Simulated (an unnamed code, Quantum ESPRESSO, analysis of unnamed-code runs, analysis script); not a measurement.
# AlN (P6_3mc):N_i, transition levels from a 72-atom cell (Quantum ESPRESSO)

Aim: transition levels and formation energies of N_i in AlN (P6_3mc), from a cell of 72 host atoms with 1 N put in.

Method: Quantum ESPRESSO plane-wave DFT, PBEsol, GBRV 1.5 PBEsol potentials, in Quantum ESPRESSO 7.5.

## Step 1: The structure

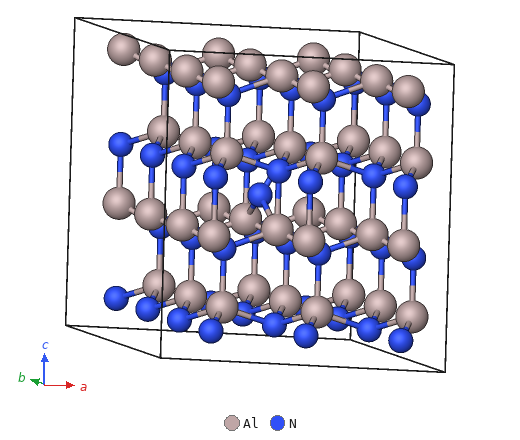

Start, viewed slightly off an axis; aluminium light grey, nitrogen blue. Some periodic images of atoms are drawn too.

The cell holds 73 atoms: 36 Al and 37 N. Cell: a = 9.345 Å, b = 9.345 Å, c = 9.978 Å, α = 90.0°, β = 90.0°, γ = 120.0°. It derives from AlN (space group P6_3mc). Nearest the centre at fractional (0.768, 0.717, 0.095): N73 at 0.00 Å, Al65 at 1.83 Å, N71 at 1.83 Å, Al62 at 1.83 Å, N60 at 1.83 Å, Al70 at 1.83 Å, N68 at 1.83 Å, Al33 at 2.79 Å.

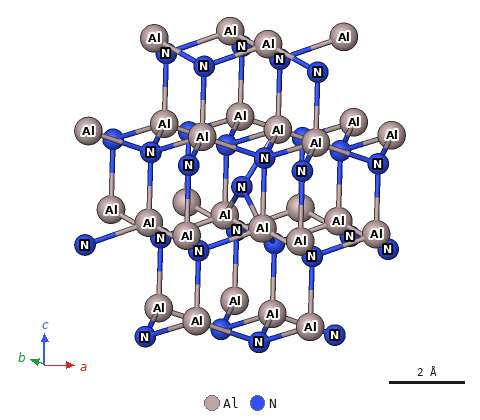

The atoms within 5 Å of the centre.

Coordinates:

```xyz
73
Lattice="9.3450 0.0000 0.0000 -4.6725 8.0930 0.0000 0.0000 0.0000 9.9778" Properties=species:S:1:pos:R:3 pbc="T T T"
Al    1.5575    0.8992    2.4901
Al    0.0000    1.7984    4.9845
N     1.5575    0.8992    4.3946
N     0.0000    1.7984    1.9002
Al    1.5575    0.8992    7.4790
Al    0.0000    1.7984    9.9734
N     1.5575    0.8992    9.3835
N     0.0000    1.7984    6.8891
Al    0.0000    3.5969    2.4901
Al   -1.5575    4.4961    4.9845
N     0.0000    3.5969    4.3946
N    -1.5575    4.4961    1.9002
Al    0.0000    3.5969    7.4790
Al   -1.5575    4.4961    9.9734
N     0.0000    3.5969    9.3835
N    -1.5575    4.4961    6.8891
Al   -1.5575    6.2945    2.4901
Al   -3.1150    7.1938    4.9845
N    -1.5575    6.2945    4.3946
N    -3.1150    7.1938    1.9002
Al   -1.5575    6.2945    7.4790
Al   -3.1150    7.1938    9.9734
N    -1.5575    6.2945    9.3835
N    -3.1150    7.1938    6.8891
Al    4.6725    0.8992    2.4901
Al    3.1150    1.7984    4.9845
N     4.6725    0.8992    4.3946
N     3.1150    1.7984    1.9002
Al    4.6725    0.8992    7.4790
Al    3.1150    1.7984    9.9734
N     4.6725    0.8992    9.3835
N     3.1150    1.7984    6.8891
Al    3.1150    3.5969    2.4901
Al    1.5575    4.4961    4.9845
N     3.1150    3.5969    4.3946
N     1.5575    4.4961    1.9002
Al    3.1150    3.5969    7.4790
Al    1.5575    4.4961    9.9734
N     3.1150    3.5969    9.3835
N     1.5575    4.4961    6.8891
Al    1.5575    6.2945    2.4901
Al    0.0000    7.1938    4.9845
N     1.5575    6.2945    4.3946
N     0.0000    7.1938    1.9002
Al    1.5575    6.2945    7.4790
Al    0.0000    7.1938    9.9734
N     1.5575    6.2945    9.3835
N     0.0000    7.1938    6.8891
Al    7.7875    0.8992    2.4901
Al    6.2300    1.7984    4.9845
N     7.7875    0.8992    4.3946
N     6.2300    1.7984    1.9002
Al    7.7875    0.8992    7.4790
Al    6.2300    1.7984    9.9734
N     7.7875    0.8992    9.3835
N     6.2300    1.7984    6.8891
Al    6.2300    3.5969    2.4901
Al    4.6725    4.4961    4.9845
N     6.2300    3.5969    4.3946
N     4.6725    4.4961    1.9002
Al    6.2300    3.5969    7.4790
Al    4.6725    4.4961    9.9734
N     6.2300    3.5969    9.3835
N     4.6725    4.4961    6.8891
Al    4.6725    6.2945    2.4901
Al    3.1150    7.1938    4.9845
N     4.6725    6.2945    4.3946
N     3.1150    7.1938    1.9002
Al    4.6725    6.2945    7.4790
Al    3.1150    7.1938    9.9734
N     4.6725    6.2945    9.3835
N     3.1150    7.1938    6.8891
N     3.8273    5.8066    0.9479
```

Screening for the image-charge correction: ε∞ = (4.51, 4.51, 4.73) along x, y and z, ε0 = (8.19, 8.19, 9.69) along x, y and z, from a response run on this crystal (DFPT, PBEsol, ph.x of Quantum ESPRESSO) at that run's own cell.

The cell's shortest repeat is 9.3 Å.

## Step 2: Quantum ESPRESSO: the charge states

Each charge needs its own total energy at its own relaxed structure. Quantum ESPRESSO starts from the structures that the unnamed code relaxed in the same cell. A uniform background keeps charged cells neutral.

Method: Quantum ESPRESSO plane-wave DFT, PBEsol, GBRV 1.5 PBEsol potentials. One state in full; the table below says how the others differ.

File pw.in:

```
&CONTROL
  calculation = 'relax'
  prefix = 'pwscf'
  outdir = './tmp'
  pseudo_dir = './pseudo'
  tprnfor = .true.
  disk_io = 'low'
  nstep = 70
  forc_conv_thr = 0.00078
  etot_conv_thr = 0.0001
/
&SYSTEM
  ibrav = 0
  nat = 73
  ntyp = 2
  ecutwfc = 40
  ecutrho = 324
  nbnd = 152
  occupations = 'fixed'
  tot_charge = -3
  nosym = .true.
/
&ELECTRONS
  conv_thr = 7d-08
  electron_maxstep = 100
  mixing_beta = 0.5
/
&IONS
  ion_dynamics = 'bfgs'
/
ATOMIC_SPECIES
Al    26.9815 al_pbesol_v1.uspp.F.UPF
N     14.0070 n_pbesol_v1.2.uspp.F.UPF
CELL_PARAMETERS angstrom
   9.3449669604   -0.0000000009    0.0000000000
  -4.6724836302    8.0929788684    0.0000000000
   0.0000000000    0.0000000000    9.9778324024
ATOMIC_POSITIONS crystal
Al     0.2231892229    0.1125002680    0.2457998734
Al     0.1132525802    0.2223810361    0.5060430054
[... 30 atom lines left out ...]
Al     0.5677421625    0.4658007670    0.2364322656
[... 4 atom lines left out ...]
Al     0.4643521946    0.5652817609    1.0130727749
N      0.5520198819    0.4351105931    0.9288793461
[... 1 atom line left out ...]
Al     0.5670403335    0.7684889368    0.2368587158
[... 5 atom lines left out ...]
N      0.5521063905    0.7833670448    0.9292507672
[... 12 atom lines left out ...]
N      0.7965077792    0.5393677116    0.2069395475
[... 1 atom line left out ...]
Al     0.7706824323    0.5651181206    1.0127294802
[... 2 atom lines left out ...]
Al     0.8699160178    0.7680307726    0.2364432055
[... 2 atom lines left out ...]
N      0.7955972196    0.9226094312    0.2080514331
[... 1 atom line left out ...]
Al     0.7703205711    0.8713246808    1.0130691482
N      0.9005104081    0.7837812701    0.9288208945
[... 1 atom line left out ...]
N      0.6687791005    0.6670381341    0.1097097427
K_POINTS crystal
1
0.25 0.25 0.25 1.0
```

File pp_potential.in:

```
&INPUTPP
  prefix = 'pwscf'
  outdir = './tmp'
  filplot = 'potential.dat'
  plot_num = 11
/
&PLOT
  nfile = 1
  filepp(1) = 'potential.dat'
  iflag = 3
  output_format = 6
  fileout = 'potential.cube'
/
```

Command:

```bash
> OMP_NUM_THREADS=1 mpirun -n 4 pw.x -in pw.in > pw.out
> OMP_NUM_THREADS=1 mpirun -n 4 pp.x -in pp_potential.in > pp_potential.out
```

What it wrote:

```text
[shortened: banners, details of potentials and solvers, and blank lines are left out]
     one sub-group per band group will be used
     scalapack distributed-memory algorithm (size of sub-group:  2*  2 procs)
     bravais-lattice index     =            0
     lattice parameter (alat)  =      17.6594  a.u.
     unit-cell volume          =    5092.3586 (a.u.)^3
     number of atoms/cell      =           73
     number of atomic types    =            2
     number of electrons       =       296.00
     number of Kohn-Sham states=          152
     kinetic-energy cutoff     =      40.0000  Ry
     charge density cutoff     =     324.0000  Ry
     scf convergence threshold =      7.0E-08
     mixing beta               =       0.5000
     number of iterations used =            8  plain     mixing
     energy convergence thresh.=      1.0E-04
     force convergence thresh. =      7.8E-04
     Exchange-correlation= SLA  PW   PSX  PSC
                           (   1   4  10   8   0   0   0)
     nstep                     =           70
     crystal axes: (cart. coord. in units of alat)
               a(1) = (   1.000000  -0.000000   0.000000 )
               a(2) = (  -0.500000   0.866025   0.000000 )
               a(3) = (   0.000000   0.000000   1.067723 )
     PseudoPot. # 1 for Al read from file:
     al_pbesol_v1.uspp.F.UPF
     Pseudo is Ultrasoft + core correction, Zval =  3.0
[...]
PseudoPot. # 2 for N  read from file:
     n_pbesol_v1.2.uspp.F.UPF
     Pseudo is Ultrasoft + core correction, Zval =  5.0
     atomic species   valence    mass     pseudopotential
     Al                3.00    26.98150     Al( 1.00)
[...]
k = 0.2500 0.4330 0.2341 ( 21770 PWs)   bands (ev):
    -7.9363  -7.6339  -7.5983  -7.4231  -7.1686  -7.1391  -6.7741  -6.6922
[...]
highest occupied, lowest unoccupied level (ev):     8.8614   11.9250
!    total energy              =    -988.62475177 Ry
     estimated scf accuracy    <       0.00000005 Ry
[...]
convergence has been achieved in  12 iterations
     Forces acting on atoms (cartesian axes, Ry/au):
     atom    1 type  1   force =     0.00012328   -0.00004592    0.00021721
[...]
Total force =     0.005195     Total SCF correction =     0.000504
[...]
number of scf cycles    =   1
     number of bfgs steps    =   0
     energy             new  =    -988.6247517698 Ry
     new trust radius        =       0.0017666776 bohr
[...]
ATOMIC_POSITIONS (crystal)
Al               0.2231947023        0.1124972651        0.2458113929
[...]
Self-consistent Calculation
[...]
k = 0.2500 0.4330 0.2341 ( 21770 PWs)   bands (ev):
    -7.9365  -7.6340  -7.5955  -7.4238  -7.1661  -7.1400  -6.7746  -6.6934
[...]
highest occupied, lowest unoccupied level (ev):     8.8757   11.9186
!    total energy              =    -988.62477038 Ry
[...]
convergence has been achieved in   6 iterations
     Forces acting on atoms (cartesian axes, Ry/au):
     atom    1 type  1   force =    -0.00000796   -0.00000551    0.00002508
[...]
Total force =     0.001044     Total SCF correction =     0.000021
[...]
bfgs converged in   3 scf cycles and   2 bfgs steps
[...]
End of BFGS Geometry Optimization
     Final energy             =    -988.6247703752 Ry
[...]
ATOMIC_POSITIONS (crystal)
Al               0.2231993413        0.1124932957        0.2458195857
[...]
JOB DONE.
```

It took 54 s on 4 MPI ranks of AMD EPYC 9R45, shared host; peak memory 1 GiB.

The runs, on 4 MPI ranks of AMD EPYC 9R45, shared host:

```
charge  moment held (μB)                k-points   occupations    outcome  force calls  largest force component (eV/Å)  time
    −3           no spin  one point at (¼, ¼, ¼)         fixed  converged            3                          0.0070  54 s
    −1           no spin  one point at (¼, ¼, ¼)         fixed  converged            2                           0.012  38 s
    +1           no spin  one point at (¼, ¼, ¼)  0.01 eV wide  converged            5                           0.018  86 s
    −3                 2  one point at (¼, ¼, ¼)         fixed  converged            2                          0.0090  75 s
    −2                 1  one point at (¼, ¼, ¼)         fixed  converged            2                           0.018  82 s
     0                 1  one point at (¼, ¼, ¼)         fixed  converged            3                          0.0089  97 s
```

## Step 3: Corrections and levels

A charged cell interacts with its periodic copies and the background. The energy of a point charge, screened by the host's static dielectric constant, removes the leading part. The potential at far atoms (Gaussian weight of 0.7 Å), less the host's and less the model's, gives a shift, which enters times the charge.

The host is the defect-free supercell at the same k-points; band edges come from the unit cell, dense mesh. Chemical potentials: Al (fcc) and N (N2 molecule), in the same program.

Quantum ESPRESSO, by state, in eV:

```csv
charge,moment (μB),"energy over the host, electrons at the valence top",point-charge term,shift at far sites,its spread,correction
−3,0,-260.074,2.348,0.159,0.086,1.871
−1,0,-266.653,0.261,0.086,0.073,0.175
+1,0,-269.625,0.261,0.024,0.094,0.285
−3,2,-257.778,2.348,0.204,0.113,1.737
−2,1,-262.272,1.044,0.133,0.070,0.778
0,1,-268.458,0.000,0.060,0.075,0.000
```

Potentials at atomic sites for charge −3, some of the atoms:

```csv
atom,"distance from the model charge, at the starting site (Å)",potential less the host's (eV),point-charge model (eV)
Al70,1.657,0.322,1.454
N68,2.147,0.834,0.805
N39,2.878,0.330,0.274
N55,3.579,0.523,-0.007
N35,4.108,0.075,-0.122
Al37,4.178,-0.035,-0.137
N4,4.260,0.162,-0.127
N7,4.305,-0.018,-0.145
N15,4.634,0.520,-0.195
Al34,4.770,-0.029,-0.232
Al9,4.907,0.510,-0.218
N3,5.261,-0.080,-0.300
N11,5.670,-0.069,-0.337
N16,5.798,-0.175,-0.346
N56,6.151,-0.176,-0.346
```

Levels between the charges obtained, the lowest state of each, in eV from the valence top:

| level | corrected | uncorrected |
| --- | --- | --- |
| (+1/0) | 0.882 | 1.167 |
| (0/−1) | 1.979 | 1.804 |
| (−1/−2) | 4.985 | 4.382 |
| (−2/−3) | 3.290 | 2.197 |

Limit set by the element alone; other compounds of these elements are not counted. Chemical potentials from the elements' reference states: Al 0.00 eV, N -2.98 eV. Formation energies (Al-rich), with the Fermi level at the valence top and at the conduction bottom (gap 4.08 eV):

```csv
charge,at valence top (eV),at conduction bottom (eV),correction included (eV)
+1,6.94,11.02,0.28
0,7.83,7.83,0.00
−1,9.81,5.73,0.17
−2,14.79,6.64,0.78
−3,18.08,5.86,1.87
```

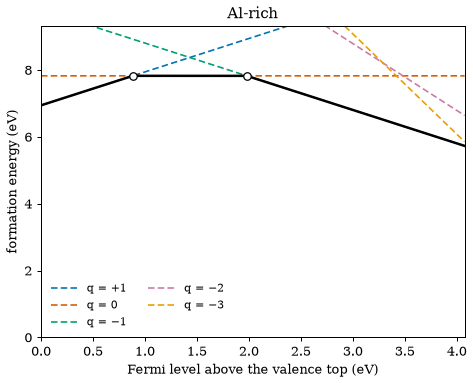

Formation energy against Fermi level; the thick line follows the lowest charge state and circles mark the transition levels.

Limit set by the element alone; other compounds of these elements are not counted. Chemical potentials from the elements' reference states: N 0.00 eV, Al -2.98 eV. Formation energy by charge state (N-rich; gap 4.08 eV):

```
charge  at valence top (eV)  at conduction bottom (eV)  correction included (eV)
    +1                 3.96                       8.04                      0.28
     0                 4.84                       4.84                      0.00
    −1                 6.82                       2.75                      0.17
    −2                11.81                       3.66                      0.78
    −3                15.10                       2.87                      1.87
```

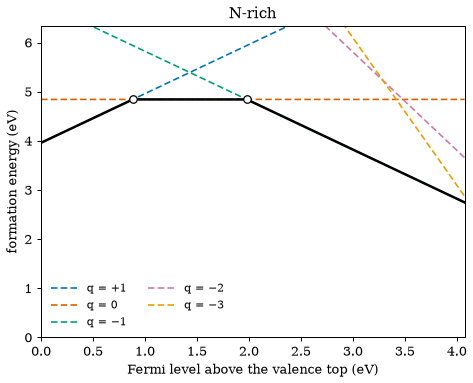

Formation energy against Fermi level; the thick line follows the lowest charge state and circles mark the transition levels.

## Step 4: Summary of results

```json
{
 "gap of the host": "4.08 eV",
 "level (plus 1/0)": "0.88 eV above the valence top",
 "level (0/minus 1)": "1.98 eV above the valence top",
 "formation energy at charge plus 1, Fermi level at the valence top, the exchanged atoms from their elements": "3.96 eV",
 "formation energy at charge 0, Fermi level at the valence top, the exchanged atoms from their elements": "4.84 eV",
 "formation energy at charge minus 1, Fermi level at the valence top, the exchanged atoms from their elements": "6.82 eV"
}
```

With Quantum ESPRESSO, N_i has (+1/0) at 0.88 and (0/−1) at 1.98 eV above the valence top, in a gap of 4.08 eV (charges −3 to +1 were run). The largest correction, 1.871 eV at charge −3, is 2.348 eV from the point charge and -0.477 eV from the shift. Of the steps between neighbouring charges, (−1/−2) (4.98 eV) lies outside the gap. Where such a step puts a carrier into a host band, it costs more at these k-points than at the band edge (no band-filling term is applied), and its value means little; where the carrier stays bound, the too small gap or a large relaxation puts the step outside. The step into charge −2 lies higher than the step out of it, so by these energies that charge is never the lowest (negative-U order). At this k-point the host supercell misses the unit cell's energy on a dense mesh by 0.016 eV an atom, so the levels may move on a mesh. The largest move off an ideal site is 0.8 Å at charge −2 and 1.2 Å at 0; each charge was relaxed from one start, so a lower structure may have been missed. At charge +1 filled and empty levels lie within 0.3 eV and only the state without spin was run, so a spin-aligned state could be lower. The added atom ends up to 1.1 Å from its starting site, where the model charge stands; other sites weren't tried, so a charge may sit in a place that isn't its lowest. The potential shift scatters over the far sites; times the charge that is up to 0.34 eV, a measure of how far the corrections hold. The elemental reference is the N2 molecule, taken at 0 K, with no correction of the binding and no zero-point energy. What this leaves open: one k-point off the zone centre stands for the whole zone; the host was not tested for a distortion of lower energy; PBEsol makes the gap too small and tends to spread out bound carriers.

[Logs are printed without paths, hosts, clocks, repeated set-up lines and the standing remarks that a program may print on its own settings, such as how far it seeks lower states.]

[Hosts, paths, dates, database ids (printed as entryN), source tags and the programs' standing remarks are cut or masked in the printed files.]

[Where a table of states has a column of steps, it counts the stored structures, which are thinned; the runs took as many ionic steps or more.]

[For some hosts the program warned that the k-mesh of the response run may be too coarse for force constants and the static dielectric constant; such warnings are not shown here.]
